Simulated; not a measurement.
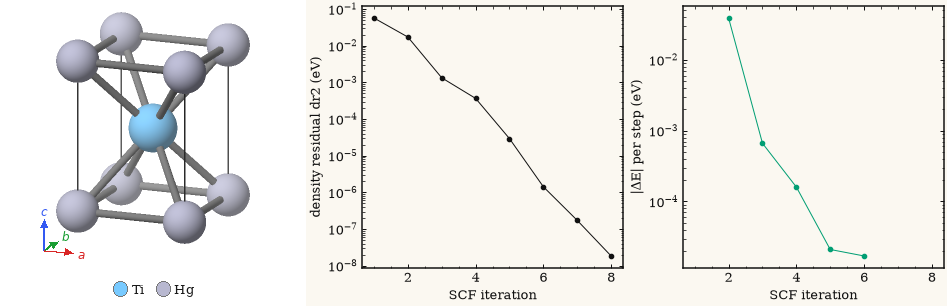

Beside the plot: the structure in its conventional cell.

The plot shows the SCF iterations of a calculation: density residual dr2, step-to-step change of the Harris–Foulkes energy. Energy differences below 3 × 10⁻⁶ eV aren't drawn. The starting density is a sum of atomic densities corrected by a trained network.

TiHg (2 atoms in the cell), run with an electronic-structure code.

```
crystal:
  lattice:
    - [3.0089988672, 0.0, 0.0]
    - [0.0, 3.0089988672, 0.0]
    - [0.0, 0.0, 4.0409984787]
  atoms:
    - { symbol: Ti, position: [0.5, 0.5, 0.5] }
    - { symbol: Hg, position: [0.0, 0.0, 0.0] }
basis:
  ecutwfc: 500
  ecutrho_ratio: 4
kpoints:
  mp_grid: { grid: [12, 12, 8] }
hamiltonian:
  xc: r2scan
scf:
  occupations: { method: gaussian, width: 2.0 }
  max_iter: 75
output:
  forces: true
  stress: true
```

Command:
```bash
dft run input.yaml --threads 4 --pin off --max-ram 9216MiB --backend cpu --events-out ev --progress --plain --runs-dir out
```

Q: Did the calculation converge?

A: Converged, in 8 iterations. The residual falls at every step.

Q: What is the residual at the start and at the end?

A: It starts near 0.06 and ends near 2 × 10⁻⁸ eV.

Q: Is anything amiss with this input?

A: The input holds a fault (a smearing of electronvolts). The SCF closed all the same, which doesn't make the results meaningful for the real system.

Cost: the run behind this (2 atoms in its input) took 1.7 s of wall time on 4 threads of Intel Xeon 6975P-C (Granite Rapids), with a peak memory of 0.52 GiB. The host was shared, and the program was a development build.
